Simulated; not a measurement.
Run report: CH5AlCl2, geometry relaxation

CH5AlCl2, computed with RKS PBE0-D4/def2-SVP.

The input holds or restrains some coordinates. Figures and captions count atoms from 1; the log counts them from 0 in places.

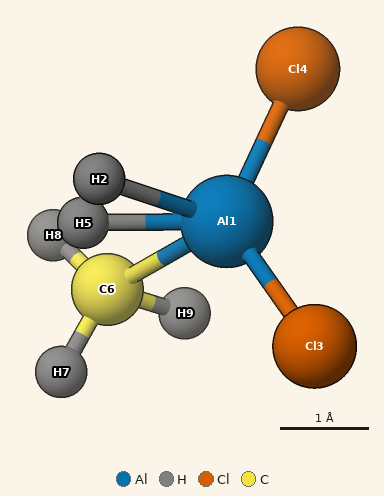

*The input geometry (ball-and-stick view, seen at a tilt; atoms are numbered from 1 in the order of the input). Sticks mark near contacts.*

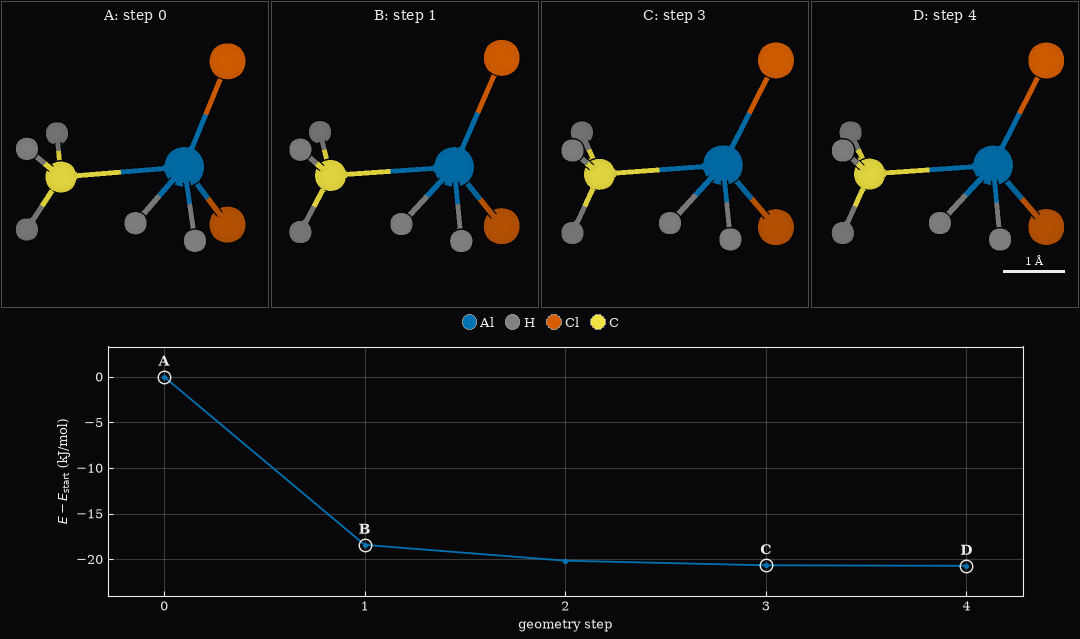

*Frames of the restrained relaxation (ball-and-stick view, seen at a tilt) above the curves, on which the letters mark them (the first geometry is step 0 here and step 1 in the log).*

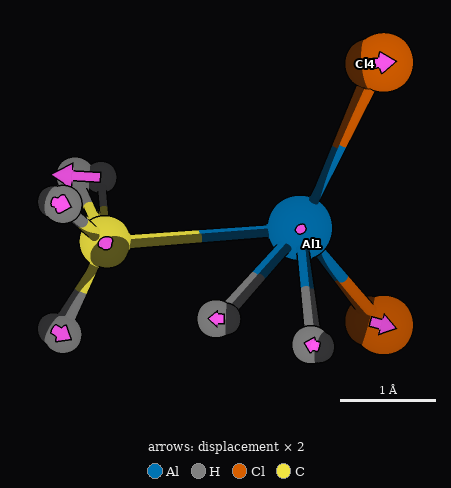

*Start (faint) and end (solid) with the displacements as pink arrows, magnified 2 times (ball-and-stick view, seen at a tilt). The two geometries are laid on each other by the best rigid fit.*

The largest move after the best rigid fit is that of H9, 0.27 Å. By element the largest moves are H 0.27 Å, Cl 0.15 Å, C 0.08 Å, Al 0.04 Å. Distances before and after: Al1–Cl3 2.020 → 2.098 Å, Al1–H5 1.648 → 1.714 Å, C6–H7 1.091 → 1.101 Å, C6–H9 1.115 → 1.108 Å. Among the angles that change: Al1–C6–H9 86.2° → 100.3°, Al1–C6–H7 123.4° → 116.3°, Cl3–Al1–Cl4 124.3° → 120.5°. The energy falls by 20.7 kJ/mol in 4 geometry steps. The largest force component left free by the constraints goes from 1.4 to 0.013 eV/Å. (Atoms are counted from 1 in the order of the input.)

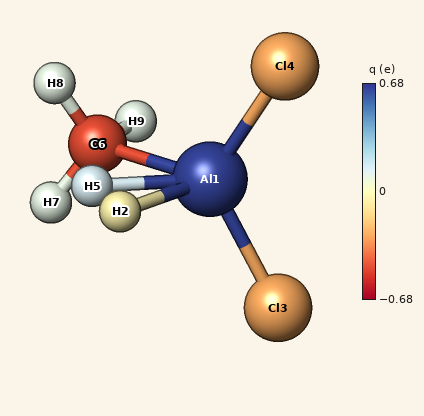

*Mulliken charges, as the colour of each atom (ball-and-stick view, seen at a tilt; atoms are numbered from 1 in the order of the input).*

By element: Al +0.65, H −0.05 to +0.14, Cl −0.27 and C −0.48 e.

These pictures come from the run below.

## Input file
```yaml
crystal:
  periodic: [false, false, false]
  atoms:
    - {symbol: Al, position_ang: [-0.647500, 0.038500, -0.757800]}
    - {symbol: H, position_ang: [0.521900, 1.467500, -1.178900]}
    - {symbol: Cl, position_ang: [-0.365500, -1.338600, -2.208900]}
    - {symbol: Cl, position_ang: [-2.424700, 0.901100, -0.335700]}
    - {symbol: H, position_ang: [0.691200, 0.875300, -0.286200]}
    - {symbol: C, position_ang: [0.496500, -0.316200, 0.923400]}
    - {symbol: H, position_ang: [1.478500, -0.789700, 0.891500]}
    - {symbol: H, position_ang: [0.461700, 0.312200, 1.814000]}
    - {symbol: H, position_ang: [-0.212100, -1.150000, 1.138700]}
basis:
  gaussian: {orbitals: def2-SVP}
hamiltonian: {xc: pbe0, dispersion: d4}
relax: {f_tol: 0.04, max_steps: 150, escape_saddle: false, constraints: [{distance: [0, 5]}, {distance: [1, 4]}, {distance: [0, 1]}, {distance: [4, 5]}]}
```

Run as:
```bash
dft run in.yaml --threads 4 --pin off --events-out ev --progress --plain --max-ram 9574MiB
```

## Output
```
Functional definition: PBE0
  name "PBE0"
  cite "Adamo & Barone, J. Chem. Phys. 110, 6158 (1999) doi:10.1063/1.478522"
  cite "Perdew, Burke & Ernzerhof, Phys. Rev. Lett. 77, 3865 (1996) doi:10.1103/PhysRevLett.77.3865"
  parent pbe
  parameter a = 0.25
  parameter kappa = 0.804
  parameter beta = 0.06672455060314922
  exchange = (1 - a)*pbe_x(kappa = kappa, mu = beta*pi^2/3) + a*exact_x
  correlation = pbe_c(beta = beta)
948 factors; integrals over basis functions are off by at most 3.3e-4 eV
mean field evaluation 1: about -32734.7896 eV, gradient 4.3e1 eV
mean field evaluation 2: about -32731.6356 eV, gradient 5.1e1 eV
mean field evaluation 4: about -32739.3503 eV, gradient 1.5e0 eV
mean field evaluation 8: about -32739.3684 eV, gradient 6.6e-2 eV
mean field -32739.36845219 eV, -1203.1495990770 hartree, gradient 1.1e-5 eV, S^2 0.000000; 0 other end points of the search recorded, 0 dependent functions left out
the calculation of the forces begins
reference -32739.36847960 eV, -1203.1496000842 hartree; 29, 29 occupied and 64, 64 virtual orbitals, 948 factors
relax step   1: F+E_penalty+E_count = -32739.55257053 eV  Δ(F+E_penalty+E_count) = +0.000e0 eV  max|allowed force component| = 1.398e0 eV/Å  Δτ_max = 0.0000 Å  (25 SCF iters, accepted)
  distance Al 0 - C 5 held at 2.064215 Å   reaction = +1.2604e0 eV/Å
  distance H 1 - H 4 held at 1.084563 Å   reaction = +1.0862e0 eV/Å
  distance Al 0 - H 1 held at 1.893901 Å   reaction = +6.1176e-1 eV/Å
  distance H 4 - C 5 held at 1.709009 Å   reaction = -7.1507e-1 eV/Å
these checks for a lower state are left out or cut short: starts, cluster_reference, orbital_swaps, neighbouring_geometries, increment
948 factors; integrals over basis functions are off by at most 3.5e-4 eV
mean field evaluation 16: about -32739.4444 eV, gradient 7.1e0 eV
mean field -32739.56399593 eV, -1203.1567851770 hartree, gradient 2.4e-5 eV, S^2 0.000000; 0 other end points of the search recorded, 0 dependent functions left out
the calculation of the forces begins
reference -32739.56402348 eV, -1203.1567861895 hartree; 29, 29 occupied and 64, 64 virtual orbitals, 948 factors
relax step   2: F+E_penalty+E_count = -32739.74357221 eV  Δ(F+E_penalty+E_count) = -1.910e-1 eV  max|allowed force component| = 2.727e-1 eV/Å  Δτ_max = 0.1204 Å  (28 SCF iters, accepted)
  distance Al 0 - C 5 held at 2.064215 Å   reaction = +6.0824e-1 eV/Å
  distance H 1 - H 4 held at 1.084563 Å   reaction = +1.6628e0 eV/Å
  distance Al 0 - H 1 held at 1.893901 Å   reaction = +2.9421e-2 eV/Å
  distance H 4 - C 5 held at 1.709009 Å   reaction = -3.8108e-1 eV/Å
these checks for a lower state are left out or cut short: starts, cluster_reference, orbital_swaps, neighbouring_geometries, increment
948 factors; integrals over basis functions are off by at most 3.4e-4 eV
mean field -32739.58244185 eV, -1203.1574630521 hartree, gradient 8.5e-6 eV, S^2 0.000000; 0 other end points of the search recorded, 0 dependent functions left out
the calculation of the forces begins
reference -32739.58246941 eV, -1203.1574640648 hartree; 29, 29 occupied and 64, 64 virtual orbitals, 948 factors
relax step   3: F+E_penalty+E_count = -32739.76156941 eV  Δ(F+E_penalty+E_count) = -1.800e-2 eV  max|allowed force component| = 1.642e-1 eV/Å  Δτ_max = 0.0814 Å  (27 SCF iters, accepted)
  distance Al 0 - C 5 held at 2.064215 Å   reaction = +6.3055e-1 eV/Å
  distance H 1 - H 4 held at 1.084563 Å   reaction = +1.9237e0 eV/Å
  distance Al 0 - H 1 held at 1.893901 Å   reaction = -7.4169e-2 eV/Å
  distance H 4 - C 5 held at 1.709009 Å   reaction = -3.3533e-1 eV/Å
these checks for a lower state are left out or cut short: starts, cluster_reference, orbital_swaps, neighbouring_geometries, increment
948 factors; integrals over basis functions are off by at most 3.4e-4 eV
mean field evaluation 32: about -32739.5878 eV, gradient 6.5e-2 eV
mean field -32739.58780344 eV, -1203.1576600867 hartree, gradient 7.6e-6 eV, S^2 0.000000; 0 other end points of the search recorded, 0 dependent functions left out
the calculation of the forces begins
reference -32739.58783097 eV, -1203.1576610984 hartree; 29, 29 occupied and 64, 64 virtual orbitals, 948 factors
relax step   4: F+E_penalty+E_count = -32739.76679589 eV  Δ(F+E_penalty+E_count) = -5.226e-3 eV  max|allowed force component| = 4.549e-2 eV/Å  Δτ_max = 0.0551 Å  (27 SCF iters, accepted)
  distance Al 0 - C 5 held at 2.064215 Å   reaction = +6.9899e-1 eV/Å
  distance H 1 - H 4 held at 1.084563 Å   reaction = +2.1333e0 eV/Å
  distance Al 0 - H 1 held at 1.893901 Å   reaction = -7.4312e-2 eV/Å
  distance H 4 - C 5 held at 1.709009 Å   reaction = -2.7787e-1 eV/Å
these checks for a lower state are left out or cut short: starts, cluster_reference, orbital_swaps, neighbouring_geometries, increment
948 factors; integrals over basis functions are off by at most 3.4e-4 eV
mean field -32739.58847689 eV, -1203.1576848356 hartree, gradient 1.1e-5 eV, S^2 0.000000; 0 other end points of the search recorded, 0 dependent functions left out
the calculation of the forces begins
reference -32739.58850443 eV, -1203.1576858478 hartree; 29, 29 occupied and 64, 64 virtual orbitals, 948 factors
relax step   5: F+E_penalty+E_count = -32739.76740291 eV  Δ(F+E_penalty+E_count) = -6.070e-4 eV  max|allowed force component| = 1.257e-2 eV/Å  Δτ_max = 0.0211 Å  (23 SCF iters, accepted)
  distance Al 0 - C 5 held at 2.064215 Å   reaction = +6.8383e-1 eV/Å
  distance H 1 - H 4 held at 1.084563 Å   reaction = +2.1651e0 eV/Å
  distance Al 0 - H 1 held at 1.893901 Å   reaction = -1.2807e-1 eV/Å
  distance H 4 - C 5 held at 1.709009 Å   reaction = -2.8855e-1 eV/Å
948 factors; integrals over basis functions are off by at most 3.4e-4 eV
mean field -32739.58847689 eV, -1203.1576848356 hartree, gradient 1.1e-5 eV, S^2 0.000000; 1 other end points of the search recorded, 0 dependent functions left out
the calculation of the forces begins
reference -32739.58850443 eV, -1203.1576858478 hartree; 29, 29 occupied and 64, 64 virtual orbitals, 948 factors
Total energy: -32739.76743045 eV, -1203.1642612576 hartree
Atom 0 at    -0.664577     0.004270    -0.736001 Å, force     0.283063    -0.230371     0.589737 eV/Å
Atom 1 at     0.536545     1.420826    -1.106857 Å, force     0.464359    -1.060948     1.769402 eV/Å
Atom 2 at    -0.401442    -1.307645    -2.351523 Å, force     0.002306    -0.000915    -0.007576 eV/Å
Atom 3 at    -2.500643     0.974966    -0.441454 Å, force    -0.005570     0.006616    -0.001796 eV/Å
Atom 4 at     0.732124     0.846331    -0.207979 Å, force    -0.336531     1.358678    -1.983958 eV/Å
Atom 5 at     0.457990    -0.376621     0.953895 Å, force    -0.415314    -0.080368    -0.363876 eV/Å
Atom 6 at     1.488928    -0.725141     0.787178 Å, force     0.012566    -0.000922     0.002213 eV/Å
Atom 7 at     0.449090     0.402163     1.732040 Å, force     0.004222     0.008385     0.006868 eV/Å
Atom 8 at    -0.098013    -1.239048     1.370801 Å, force    -0.009101    -0.000155    -0.011014 eV/Å
Dipole moment:     0.424565     0.086746     0.362516 e Å
```

## Trajectory as extended XYZ (Å, eV, eV/Å), 5 frames, from step=1 to step=5
```
9
Properties=species:S:1:pos:R:3:forces:R:3 step=1 energy=-32739.55257
Al   -0.6475    0.0385   -0.7578    1.2570   0.2884   1.0280
H     0.5219    1.4675   -1.1789    0.0923  -1.0536   1.3570
Cl   -0.3655   -1.3386   -2.2089    0.1506  -1.0457  -1.1376
Cl   -2.4247    0.9011   -0.3357   -1.3976   0.6342   0.2678
H     0.6912    0.8753   -0.2862    0.3432   1.1849  -1.0369
C     0.4965   -0.3162    0.9234   -0.6759  -0.3314  -0.3504
H     1.4785   -0.7897    0.8915    0.3097  -0.0795  -0.3404
H     0.4617    0.3122    1.8140   -0.1590   0.4329   0.0907
H    -0.2121   -1.1500    1.1387    0.0798  -0.0303   0.1218
9
Properties=species:S:1:pos:R:3:forces:R:3 step=2 energy=-32739.74357
Al   -0.6456    0.0390   -0.7561    0.2898  -0.1605   0.5090
H     0.5552    1.4552   -1.1292    0.2478  -1.0006   1.4706
Cl   -0.3827   -1.3721   -2.2928   -0.0365   0.1275   0.0416
Cl   -2.5059    0.9362   -0.3614    0.1047  -0.0262  -0.0871
H     0.7384    0.8737   -0.2322   -0.2295   1.0795  -1.5451
C     0.4738   -0.3464    0.9349   -0.4884  -0.2784  -0.2061
H     1.4930   -0.7536    0.8261   -0.0993   0.0229  -0.0749
H     0.4530    0.3733    1.7703   -0.0613  -0.0160  -0.1070
H    -0.1792   -1.2051    1.2406    0.2727   0.2517  -0.0010
9
Properties=species:S:1:pos:R:3:forces:R:3 step=3 energy=-32739.76157
Al   -0.6518    0.0231   -0.7441    0.2334  -0.2178   0.5182
H     0.5500    1.4391   -1.1149    0.3536  -1.0323   1.6195
Cl   -0.4009   -1.3393   -2.3248   -0.0025   0.0792   0.0410
Cl   -2.5076    0.9510   -0.4083    0.0811  -0.0118  -0.0352
H     0.7376    0.8599   -0.2174   -0.2782   1.2282  -1.7704
C     0.4678   -0.3618    0.9468   -0.4776  -0.1953  -0.2934
H     1.4938   -0.7392    0.8031   -0.0628   0.0254   0.0007
H     0.4501    0.3922    1.7511   -0.0023  -0.0398  -0.0549
H    -0.1392   -1.2250    1.3086    0.1553   0.1642  -0.0255
9
Properties=species:S:1:pos:R:3:forces:R:3 step=4 energy=-32739.76680
Al   -0.6671    0.0006   -0.7333    0.3714  -0.1497   0.5837
H     0.5318    1.4171   -1.1114    0.4728  -1.0231   1.7532
Cl   -0.3963   -1.3095   -2.3486   -0.0100  -0.0102  -0.0029
Cl   -2.4997    0.9761   -0.4354   -0.0112  -0.0072  -0.0005
H     0.7333    0.8501   -0.2091   -0.3887   1.2979  -1.9891
C     0.4623   -0.3727    0.9537   -0.4159  -0.0668  -0.3735
H     1.4923   -0.7284    0.7928   -0.0166   0.0046  -0.0032
H     0.4508    0.4000    1.7386   -0.0036  -0.0095  -0.0132
H    -0.1075   -1.2333    1.3529    0.0019  -0.0359   0.0455
9
Properties=species:S:1:pos:R:3:forces:R:3 step=5 energy=-32739.76740
Al   -0.6646    0.0043   -0.7360    0.2831  -0.2304   0.5897
H     0.5365    1.4208   -1.1069    0.4644  -1.0609   1.7694
Cl   -0.4014   -1.3076   -2.3515    0.0023  -0.0009  -0.0076
Cl   -2.5006    0.9750   -0.4415   -0.0056   0.0066  -0.0018
H     0.7321    0.8463   -0.2080   -0.3365   1.3587  -1.9840
C     0.4580   -0.3766    0.9539   -0.4153  -0.0804  -0.3639
H     1.4889   -0.7251    0.7872    0.0126  -0.0009   0.0022
H     0.4491    0.4022    1.7320    0.0042   0.0084   0.0069
H    -0.0980   -1.2390    1.3708   -0.0091  -0.0002  -0.0110
```

## Results in brief

| quantity | value |
| --- | --- |
| outcome | converged under the restraints of the input |
| total energy | −32739.7674 eV |
| mean-field energy | −32739.5885 eV |
| dispersion energy | −0.1789 eV |
| SCF solution under orbital rotations | stable |
| largest force (length of the vector) at the end, held atoms and coordinates included | 2.428 eV/Å |
| dipole moment | 2.71 D |
| hardware | 4 threads of Arm Neoverse V1, 23 GiB of memory available, shared host |
| wall time | 7.5 s (CPU time 26 s) |
| peak memory | 0.2 GiB |
